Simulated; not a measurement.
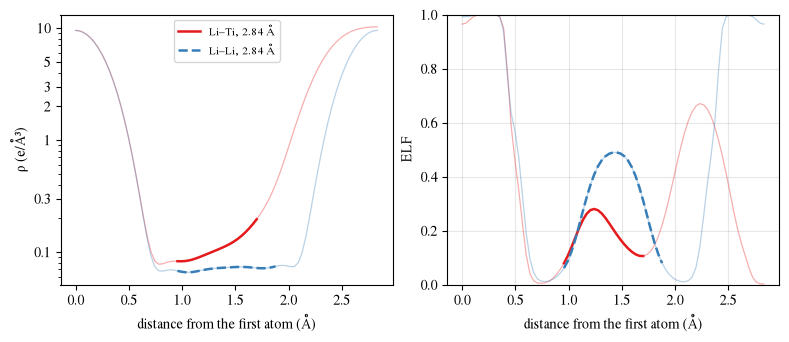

Figure 1: Li$_{3}$Ti. Valence charge density (pseudo) and ELF along straight lines between neighbouring atoms. Thin, pale parts lie inside the atomic spheres.

Space group Fm-3m; computed without spin polarisation.

All numbers below come from DFT r2SCAN, scalar-relativistic, plane waves, PAW.

In a PAW calculation such maps are meaningful between the atoms, not at the nuclei.

Question: Compare the contacts.

Answer: Li–Ti (2.84 Å): the density is about 0.11 e/Å³ at the midpoint, with its minimum of 0.08 e/Å³ about 1.0 Å from Li; the ELF is about 0.20 at the midpoint: no localised pair shows between them.
Li–Li (2.84 Å): ρ is about 0.07 e/Å³ halfway; the ELF is about 0.50 at the midpoint.

Run time: the r2SCAN cell relaxation behind this (4 atoms in its input) took 42 s of wall time on one thread of Arm Neoverse V1, with a peak memory of 0.62 GiB. The host was shared, so the time is rough. The program was a development build.
